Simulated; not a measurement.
# NaAuO2: a O atom hops into a vacancy

One O atom is taken out of a 2×1×1 supercell of NaAuO2. How high is the barrier for its neighbour O13, 2.81 Å away, to move into the hole? The program relaxes both ends, then the band.

All numbers below are computed with an electronic-structure code (DFT PBE, plane waves, PAW, scalar-relativistic, no spin polarisation).

**1. The starting structure**

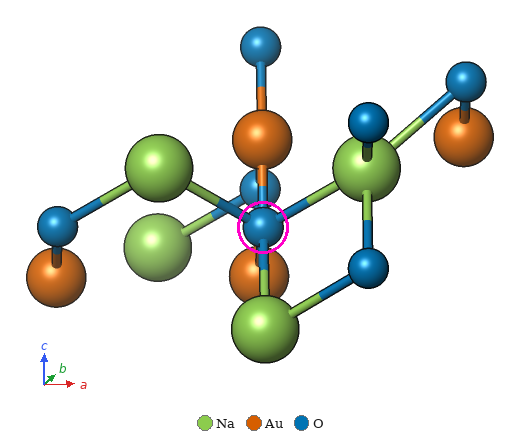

The starting structure, seen slightly off an axis (sodium green, gold orange, oxygen blue). Each atom of the cell is drawn once, at its copy nearest the ringed atom. Ringed: O13.

The empty site lies at (5.77, -4.29, -2.80) Å, and O13 starts at (5.82, -4.31, 0.01) Å. All atoms were shaken by about 0.02 Å to break the symmetry.

Coordinates:

```xyz
15
Lattice="7.7400 0.0000 0.0000 1.9350 -5.6491 0.0000 0.0000 0.0000 -5.6476" Properties=species:S:1:pos:R:3 pbc="T T T"
Na    1.9606   -2.1361   -4.2689
Na    3.8256   -3.4965   -1.3960
Au    3.8356   -0.1915   -4.2464
Au    1.8993   -5.4477   -1.4237
O     1.9218   -4.3133   -0.0281
O     3.8906   -1.3023   -2.7929
O     3.8824   -1.3466    0.0150
O     1.9195   -4.3151   -2.8276
Na    5.8083   -2.1216   -4.2519
Na    7.7579   -3.5051   -1.3716
Au    7.7350   -0.1947   -4.2411
Au    5.8223   -5.4692   -1.3869
O     5.8168   -4.3092    0.0095
O     7.7458   -1.3265   -2.8816
O     7.7443   -1.3423   -0.0115
```

**2. Relaxing the ends and the band**

crystal.atoms is the first end and neb.final_atoms the second, which differs in O13 alone.

input.yaml reads:

```yaml
crystal:
  lattice:
    - [7.739996, 0.0, 0.0]
    - [1.934999, -5.649128, 0.0]
    - [0.0, 0.0, -5.647638]
  atoms:
    - { symbol: Na, position: [0.15877474, 0.37812365, 0.75587499] }
    - { symbol: Na, position: [0.3395279, 0.61895333, 0.24718298] }
    - { symbol: Au, position: [0.48707951, 0.03389718, 0.7518911] }
    - { symbol: Au, position: [0.00430275, 0.96434716, 0.2520894] }
    - { symbol: O, position: [0.05741008, 0.76352874, 0.00497333] }
    - { symbol: O, position: [0.4450285, 0.23053346, 0.49452443] }
    - { symbol: O, position: [0.44201311, 0.23838119, -0.00265289] }
    - { symbol: O, position: [0.05704, 0.76385182, 0.50067118] }
    - { symbol: Na, position: [0.65653203, 0.37556946, 0.75285511] }
    - { symbol: Na, position: [0.84719884, 0.62046002, 0.24285624] }
    - { symbol: Au, position: [0.99073342, 0.03446017, 0.75094392] }
    - { symbol: Au, position: [0.51019711, 0.96815496, 0.24557441] }
    - { symbol: O, position: [0.56082062, 0.76281639, -0.0016798] }
    - { symbol: O, position: [0.94204723, 0.23481675, 0.51022447] }
    - { symbol: O, position: [0.94115252, 0.23760675, 0.00203163] }
kpoints:
  mp_grid: { grid: [2, 3, 3] }
magnetization:
  spin_polarized: false
scf:
  occupations: { method: fermi_dirac, width: 0.1 }
hamiltonian:
  pseudopotentials: { kind: paw }
  xc: pbe
basis:
  ecutwfc: 420
neb:
  images: 3
  relax_end_points: true
  climbing: true
  f_tol: 0.1
  max_iterations: 40
  order_check: false
  final_atoms:
    - { symbol: Na, position: [0.15877474, 0.37812365, 0.75587499] }
    - { symbol: Na, position: [0.3395279, 0.61895333, 0.24718298] }
    - { symbol: Au, position: [0.48707951, 0.03389718, 0.7518911] }
    - { symbol: Au, position: [0.00430275, 0.96434716, 0.2520894] }
    - { symbol: O, position: [0.05741008, 0.76352874, 0.00497333] }
    - { symbol: O, position: [0.4450285, 0.23053346, 0.49452443] }
    - { symbol: O, position: [0.44201311, 0.23838119, -0.00265289] }
    - { symbol: O, position: [0.05704, 0.76385182, 0.50067118] }
    - { symbol: Na, position: [0.65653203, 0.37556946, 0.75285511] }
    - { symbol: Na, position: [0.84719884, 0.62046002, 0.24285624] }
    - { symbol: Au, position: [0.99073342, 0.03446017, 0.75094392] }
    - { symbol: Au, position: [0.51019711, 0.96815496, 0.24557441] }
    - { symbol: O, position: [0.5551394, 0.75906106, 0.4953823] }
    - { symbol: O, position: [0.94204723, 0.23481675, 0.51022447] }
    - { symbol: O, position: [0.94115252, 0.23760675, 0.00203163] }
```

Launch:

```bash
$ dft run input.yaml --threads 4 --pin off --max-ram 8192MiB --backend cpu --events-out ev --progress --plain --runs-dir out
```

The program printed:

```text
Warning: neb: disabling space-group detection — the band's intermediate images generally break the endpoint symmetry, so no spatial operation reduces the k-mesh or symmetrises the density, except that a semilocal band can use its path's symmetry ahead of convergence; time reversal is kept, so that k and −k are solved as one point where they differ and the mesh holds both, and exact exchange and, on two spinor components, a DFT+U term hold to it where the run has them: on two components no moment then forms, and a state that bears one, which a typed moment (crystal.atoms[].spin; refused beside efield: under a hybrid functional) reaches, can lie lower, under hf by electronvolts; crystal.symmetry.detect: false (a key that needs symmetry detection or time reversal refuses this as the deck is read) with time_reversal: false beside it drops time reversal too
Warning: RAYON_NUM_THREADS=4 ignored (pool sized by the plan → 4); use --threads N
Engine: dft, aarch64-unknown-linux-gnu
Pseudopotentials: kind: paw
Pseudopotential: Na, paw, valence charge 9, recommended cutoff 420 eV (normal), Na.paw
Pseudopotential: Au, paw, valence charge 19, recommended cutoff 420 eV (normal), Au.paw
Pseudopotential: O, paw, valence charge 6, recommended cutoff 420 eV (normal), O.paw
Functional definition: PBE
  parameter kappa = 0.804
  parameter beta = 0.06672455060314922
  exchange = pbe_x(kappa = kappa, mu = beta*pi^2/3)
  correlation = pbe_c(beta = beta)
parallel-image band execution: 3 concurrent image workers
NEB image 0
Crystal: 15 atoms, lattice volume = 246.939 Å³
Basis set: ecut = 420 eV, 4791 PW (Γ), exchange–correlation on 108×80×80 points (8 copies of the dense FFT grid, shifted against one another)
Bands: 93, of which v1, the nominal top of the filled ones, is band 77 counted from 1 (76 counted from 0)
Symmetry: 1 space group operations
k-points: 10 of 18 (time reversal used)
Non-local potential: Na, projectors of the file, l = 0: 3, l = 1: 2, l = 2: 1
Non-local potential: Au, projectors of the file, l = 0: 3, l = 1: 2, l = 2: 2, l = 3: 1
Non-local potential: O, projectors of the file, l = 0: 2, l = 1: 2, l = 2: 1
PAW form: soft (Blöchl's): semilocal exchange-correlation on the pseudo side does not see the compensation charge
PAW one-centre angular grid: Na, 110 points (default); XC on 64 Gauss nodes
PAW one-centre angular grid: Au, 590 points (default); XC on 64 Gauss nodes
PAW one-centre angular grid: O, 110 points (default); XC on 64 Gauss nodes
Initial density: superposition of atomic densities (neutral atoms: chi_scale 0, normalization atom), corrected by the library's trained network
Initial wavefunctions: pseudopotential atomic-orbital guess
Functional: x = pbe(κ = 0.804, μ = 0.2195149727645171), c = pbe(β = 0.06672455060314922)
SCF iter   1: F=—  HF=-62502.583476 eV  |F-HF|=—  |Δ(HF+E_count)|=         —  Δρ=9.76e-3  dr2=1.43e-1  ethr=1.77e-3  ⟨swp⟩=5.7  Hψ=3376  notcnv=0  defer=17
preconditioner: auto → Resta (q_TF=auto, 2.522 Å⁻¹)  ε∞=3.7  [insulator: Δε(μ)=1.355 eV  Ē_g=15.288 eV  σ=0.100 eV  W_gap=1.00  n_scr=70 (ndim 8)  ℏωp=25.2 eV  f_vac=0.229  D(μ)=0.02/eV (n_scr^D=0)  ε∞_Penn≈3.7]
SCF iter   2: F=—  HF=-62502.568305 eV  |F-HF|=—  |Δ(HF+E_count)|=   1.52e-2  Δρ=5.30e-3  dr2=3.21e-2  ethr=9.30e-5  ⟨swp⟩=2.0  Hψ=1591  notcnv=0  defer=36
SCF iter   3: F=—  HF=-62502.565446 eV  |F-HF|=—  |Δ(HF+E_count)|=   2.86e-3  Δρ=2.55e-3  dr2=7.95e-3  ethr=2.08e-5  ⟨swp⟩=2.0  Hψ=1310  notcnv=0  defer=36
SCF iter   4: F=—  HF=-62502.566032 eV  |F-HF|=—  |Δ(HF+E_count)|=   5.86e-4  Δρ=1.36e-3  dr2=2.95e-3  ethr=5.16e-6  ⟨swp⟩=2.0  Hψ=1226  notcnv=0  defer=36
SCF iter   5: F=—  HF=-62502.565935 eV  |F-HF|=—  |Δ(HF+E_count)|=   9.73e-5  Δρ=2.96e-4  dr2=2.48e-4  ethr=1.91e-6  ⟨swp⟩=2.0  Hψ=1258  notcnv=0  defer=36
SCF iter   6: F=—  HF=-62502.566045 eV  |F-HF|=—  |Δ(HF+E_count)|=   1.10e-4  Δρ=1.39e-4  dr2=7.16e-5  ethr=1.61e-7  ⟨swp⟩=2.0  Hψ=1279  notcnv=0  defer=36
[... 83 lines left out ...]
[... 2 lines left out ...]
NEB iter   8: max|band force component| = 2.910e-1 eV/Å  barrier→ = 2.0221 eV  barrier← = 2.0224 eV  CI = image 2  Δτ_max = 0.0413 Å  (29 SCF iters)
NEB iter   9: max|band force component| = 6.627e-2 eV/Å  barrier→ = 2.0185 eV  barrier← = 2.0188 eV  CI = image 2  Δτ_max = 0.0000 Å  (29 SCF iters)
SCF converged after 10 iterations
Free energy (F): -62505.905036 eV
Harris-Foulkes:  -62505.905036 eV  (|F-HF|=4.20e-8)
Internal energy: -62505.803639 eV  (E = F + TS)
E sigma→0 (E₀):  -62505.854338 eV
Entropy (-TS):   -0.101397 eV (-6.760 meV/atom)
Fermi energy:    7.313905 eV
--- Per-component energies (eV) ---
  E_band       = -2630.546185
  E_kinetic    = 4113.451785
  E_local      = -19987.987640  (includes V_loc(G=0)·N_el)
  E_nonlocal   = 1091.094242
  E_hartree    = 7974.993198
  E_xc         = -1581.315493
  E_vxc        = -1955.611119  (∫ρ·V_xc dr)
  E_paw        = -40976.532828  (= ΣΔE_a)
  E_vpaw       = -1841.508635  (= ΣTr[D̂ρ^β])
  E_aug_tail   = 0.023297  (compensation charges beyond the density's cutoff)
  E_ewald      = -13139.530200
  E_smearing   = -0.101397  (= −TS)
  E_closure    = 0.000000  (closes the sum)
  Σ components = -62505.905036   (vs F -62505.905036, Δ=0.00e0)
--- Forces (eV/Å), atoms counted from 1 ---
  atom   1  Na     0.00607392     0.00543111     0.00416708
  atom   2  Na     0.01595222     0.00145415    -0.00646164
  atom   3  Au     0.01733271     0.02085741     0.00897611
  atom   4  Au    -0.00737028     0.00826867    -0.00044141
  atom   5  O      0.00221617    -0.00648522     0.00151453
  atom   6  O     -0.00548736    -0.01249096     0.02660806
  atom   7  O     -0.03369560     0.01619918    -0.03676112
  atom   8  O     -0.00525094    -0.00823718    -0.00021837
  atom   9  Na    -0.00637953    -0.00580339    -0.00693354
  atom  10  Na    -0.00042589     0.00455178    -0.00597739
  atom  11  Au     0.00116308     0.01789094     0.00070032
  atom  12  Au     0.00982876     0.04429189     0.04109505
  atom  13  O      0.01431196    -0.06757901    -0.02935026
  atom  14  O     -0.00592780    -0.00964121    -0.00177968
  atom  15  O     -0.00240484    -0.00870883     0.00488790
  max |Σ_I F_I| component: 6.34e-5 eV/Å
--- Band table (eV; the first three rows and the last of 10) ---
[... 4 lines left out ...]
this run last wrote the band of iteration 9 to <dir>
--- NEB band (5 images, 9 band iterations, 321 SCF iterations, 147 more in tests of the images' electronic states and relaxations of end points) ---
  forward barrier  = 2.018522 eV
  backward barrier = 2.018794 eV
  lagrangian_above_aufbau_ev (what the smearing adds, to first order; not taken off the barriers): saddle image -0.032807 eV, end points -0.000516 and -0.000506 eV
  climbing image's point = of an order that was not read
  energies are F+E_penalty+E_count in eV, relative to image 0
  image     s (Å)  Δ vs image 0  max|band force component| (eV/Å)
      0    0.0000      0.000000                                 —
      1    0.7735      1.314151                          5.642e-2
  *   2    1.5469      2.018522                          6.627e-2
      3    2.3679      1.450849                          5.557e-2
      4    3.1887     -0.000272                                 —
  climbing-image geometry (image 2):
  cell:  # Å, volume = 246.9386 Å³
    - [7.739996, 0.0, 0.0]
    - [1.934999, -5.649128, 0.0]
    - [0.0, 0.0, -5.647638]
  atoms:
    - { symbol: Na, position: [0.13946075533506186, 0.42315647770836295, 0.7494116203839354] }
    - { symbol: Na, position: [0.3271057873529861, 0.5858505097368961, 0.2509392704702817] }
    - { symbol: Au, position: [0.49259765821632817, 0.03404059998442623, 0.7541932493906857] }
    - { symbol: Au, position: [-0.007152873114839475, 1.0144600760689813, 0.24906606888812036] }
    - { symbol: O, position: [0.05974900877214112, 0.7540561034945145, 0.00510928632485184] }
    - { symbol: O, position: [0.42302833167675746, 0.2626724126803104, 0.47700846411041403] }
    - { symbol: O, position: [0.41959312275166233, 0.2595430048571174, 0.03236608812836479] }
    - { symbol: O, position: [0.059736200889714514, 0.754030148974221, 0.49303065550991493] }
    - { symbol: Na, position: [0.6485742012158878, 0.4443934164796383, 0.7498238281179088] }
    - { symbol: Na, position: [0.8961928101112535, 0.5649016329574381, 0.2485354770451658] }
    - { symbol: Au, position: [1.0003067425570507, -0.0003834140496448262, 0.7490326162975839] }
    - { symbol: Au, position: [0.5064523901146492, 0.9763427214069444, 0.2563008543439799] }
    - { symbol: O, position: [0.5993383541751364, 0.6350620617622704, 0.24303064962159504] }
    - { symbol: O, position: [0.9361099010800991, 0.25784694166981503, 0.5083498901553672] }
    - { symbol: O, position: [0.9359253588661121, 0.25765067126870916, -0.010306468788169185] }
```

Wall time 6.2 min (4 threads of Arm Neoverse V1, shared host); peak memory 1.4 GiB.

**3. What the band shows**

The 3 inner images lie between the fixed ends 0 and 4. Energy is taken from image 0, and the path length is the program's own coordinate along the band.

| image | path (Å) | energy (eV) | O13 x y z (Å) | band force (eV/Å) |
| --- | --- | --- | --- | --- |
| 0 | 0.000 | 0.0000 | 5.79 -4.17 -0.18 | - |
| 1 | 0.774 | 1.3142 | 5.85 -3.83 -0.74 | 0.056 |
| 2* | 1.547 | 2.0185 | 5.87 -3.59 -1.37 | 0.066 |
| 3 | 2.368 | 1.4508 | 5.86 -3.81 -2.06 | 0.056 |
| 4 | 3.189 | -0.0003 | 5.79 -4.18 -2.66 | - |

The star marks the climbing image.

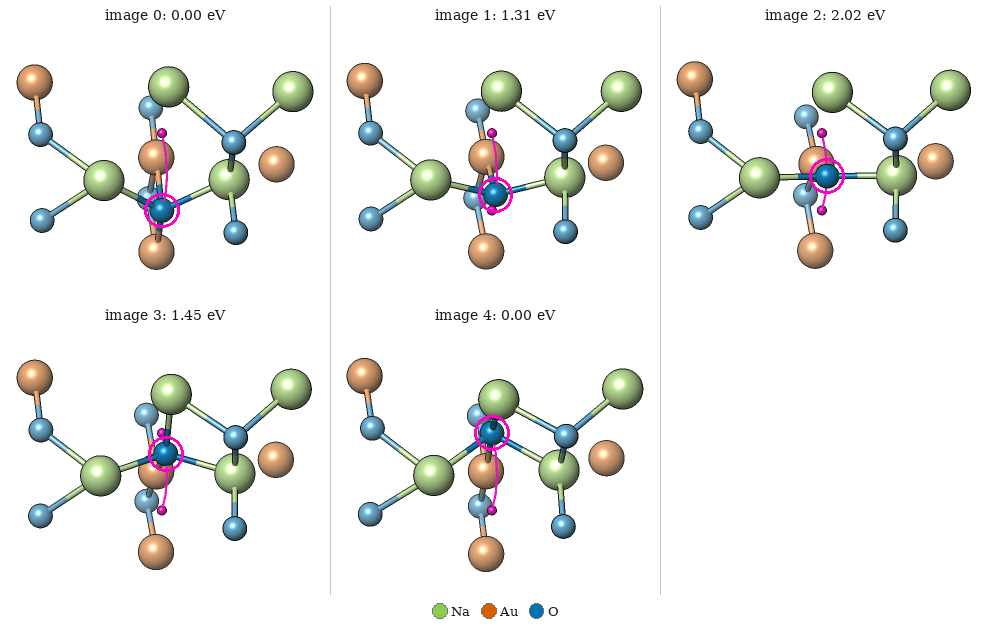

Snapshots along the band, viewed slightly off an axis. Ringed: O13. The magenta line is the track of the ringed atom over the whole band, with dots at its ends. Each atom of the cell is drawn once, at its copy nearest the ringed atom; the others are paled. Sticks join atoms closer than a bonding distance in each image.

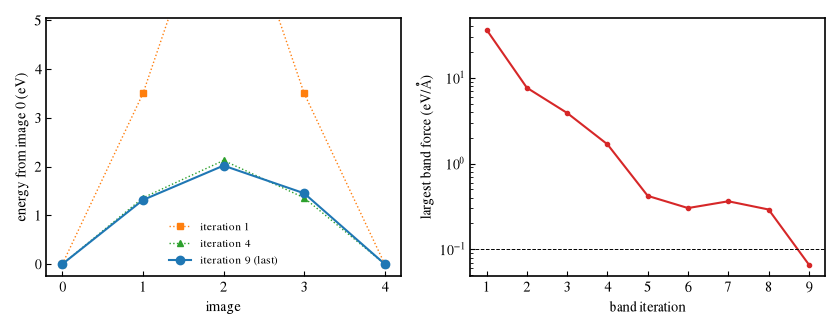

Left: energy of each image for early iterations and the last one (lines only join the points; early values far above the last band run off the scale). Right: the largest band force by iteration, with the threshold dashed.

How the highest energy settled:

```csv
iteration,highest image above image 0 (eV),largest band force (eV/Å)
1,8.3493,36.418
2,2.8623,7.660
3,2.3254,3.890
4,2.1245,1.676
5,2.0642,0.420
6,2.0339,0.303
7,2.0253,0.363
8,2.0221,0.291
9,2.0185,0.066
```

The band as a trajectory file:

```xyz
15
Lattice="7.740 0.000 0.000 1.935 -5.649 0.000 0.000 0.000 -5.648" Properties=species:S:1:pos:R:3 pbc="T T T" image=0 dE=0.0000
Na    1.970   -2.348   -4.195
Na    3.800   -3.270   -1.332
Au    3.875    0.109   -4.276
Au    1.934   -5.709   -1.313
O     1.968   -4.247    0.068
O     3.915   -1.412   -2.995
O     3.848   -1.383   -0.091
O     1.918   -4.241   -2.691
Na    5.735   -2.320   -4.447
Na    7.811   -3.302   -1.263
Au    7.736    0.009   -4.132
Au    5.816   -5.624   -1.636
O     5.787   -4.175   -0.178
O     7.695   -1.458   -2.757
O     7.757   -1.448    0.136
15
Lattice="7.740 0.000 0.000 1.935 -5.649 0.000 0.000 0.000 -5.648" Properties=species:S:1:pos:R:3 pbc="T T T" image=1 dE=1.3142
Na    1.924   -2.379   -4.201
Na    3.704   -3.278   -1.353
Au    3.883   -0.002   -4.270
Au    1.914   -5.725   -1.359
O     1.932   -4.259    0.019
O     3.824   -1.506   -2.881
O     3.745   -1.396   -0.104
O     1.920   -4.255   -2.735
Na    5.845   -2.481   -4.280
Na    7.978   -3.215   -1.343
Au    7.740    0.004   -4.181
Au    5.813   -5.575   -1.664
O     5.854   -3.832   -0.739
O     7.730   -1.462   -2.818
O     7.748   -1.450    0.102
15
Lattice="7.740 0.000 0.000 1.935 -5.649 0.000 0.000 0.000 -5.648" Properties=species:S:1:pos:R:3 pbc="T T T" image=2 dE=2.0185
Na    1.898   -2.390   -4.232
Na    3.665   -3.310   -1.417
Au    3.879   -0.192   -4.259
Au    1.908   -5.731   -1.407
O     1.922   -4.260   -0.029
O     3.783   -1.484   -2.694
O     3.750   -1.466   -0.183
O     1.921   -4.260   -2.784
Na    5.880   -2.510   -4.235
Na    8.030   -3.191   -1.404
Au    7.742    0.002   -4.230
Au    5.809   -5.515   -1.447
O     5.868   -3.588   -1.373
O     7.744   -1.457   -2.871
O     7.743   -1.456    0.058
15
Lattice="7.740 0.000 0.000 1.935 -5.649 0.000 0.000 0.000 -5.648" Properties=species:S:1:pos:R:3 pbc="T T T" image=3 dE=1.4508
Na    1.922   -2.380   -4.267
Na    3.700   -3.278   -1.483
Au    3.878   -0.007   -4.246
Au    1.913   -5.725   -1.455
O     1.916   -4.255   -0.080
O     3.773   -1.405   -2.764
O     3.798   -1.511    0.012
O     1.931   -4.259   -2.833
Na    5.840   -2.476   -4.177
Na    7.979   -3.213   -1.466
Au    7.739    0.004   -4.281
Au    5.806   -5.579   -1.200
O     5.856   -3.807   -2.057
O     7.751   -1.450   -2.916
O     7.726   -1.461    0.004
15
Lattice="7.740 0.000 0.000 1.935 -5.649 0.000 0.000 0.000 -5.648" Properties=species:S:1:pos:R:3 pbc="T T T" image=4 dE=-0.0003
Na    1.965   -2.348   -4.279
Na    3.799   -3.270   -1.496
Au    3.865    0.107   -4.205
Au    1.931   -5.706   -1.510
O     1.905   -4.238   -0.134
O     3.857   -1.383   -2.742
O     3.895   -1.413    0.162
O     1.978   -4.244   -2.890
Na    5.738   -2.317   -4.034
Na    7.808   -3.299   -1.567
Au    7.734    0.013   -4.339
Au    5.806   -5.625   -1.197
O     5.789   -4.176   -2.655
O     7.766   -1.444   -2.960
O     7.679   -1.454   -0.065
```

**4. Summary of results**

```
                    quantity                                                                   value
      relaxation of the ends  5.358 eV lower, moves up to 0.30 Å; 5.141 eV lower, moves up to 0.30 Å
            barrier forwards                                                                 2.02 eV
           barrier backwards                                                                 2.02 eV
second end relative to first                                                                0.000 eV
               highest image                                                   2 of 0 to 4, climbing
             band iterations                                                                       9
```

The top lies 2.02 eV above the first end, or 78 kT at room temperature; with a typical attempt rate of 10^13 per second that is roughly 10^-21 events a second. Both ends agree in energy to 1 meV; they were built as equivalent. The input switches the test of curvatures off, so the top was not shown to be a first-order saddle. The cell of 15 atoms is small, so the barrier is not converged with size. The vacancy is neutral; in an ionic crystal a charged one is often the stable form, and its barrier can differ.
